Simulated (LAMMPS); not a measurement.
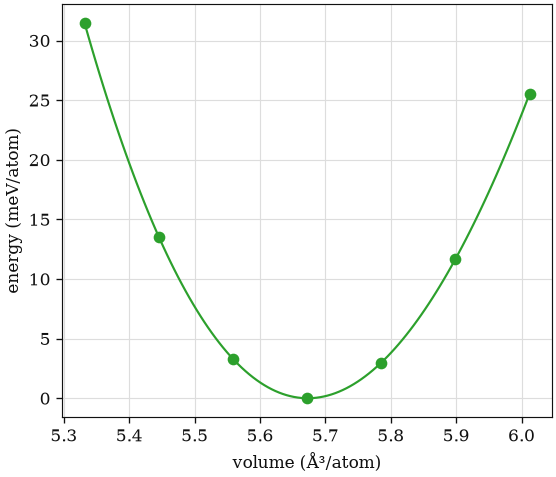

The picture above shows the energy against volume.

Calculation (LAMMPS 22 Jul 2025 update 4): interatomic potential or force field; energies at scaled volumes of the given cell, shape and fractions fixed unless a setting frees them, counted from the fit's minimum, third-order Birch-Murnaghan fit.

### For which of these solids was it computed?
A. C, P6_3/mmc (No. 194)
B. Fe, Im-3m (No. 229)
C. BN, P1 (No. 1)

A, C: energy from 0.00 meV/atom to 31.46 meV/atom, V0 5.673 Å³/atom, B0 444 GPa. The others give: BN, energy from 0.91 meV/atom to 92.90 meV/atom, V0 8.5 Å³/atom, B0 405 GPa; Fe, energy from 0.56 meV/atom to 51.50 meV/atom, V0 11.63 Å³/atom, B0 182 GPa.

For BN, limits of the calculation: UFF without charges types by coordination; the method fails on this cell; shape and atomic fractions are frozen while scaling, which makes layered, chain and framework solids too stiff.

For C, limits of the calculation: shape and atomic fractions are frozen while scaling, which makes layered, chain and framework solids too stiff.

Timing: 3 timed runs behind this took 0.12 to 0.27 s of wall time each, on one thread of various Arm Neoverse and Intel Xeon processors. Launch command: `lmp -in in.lammps -log none -nocite`. The hosts were shared with other jobs.
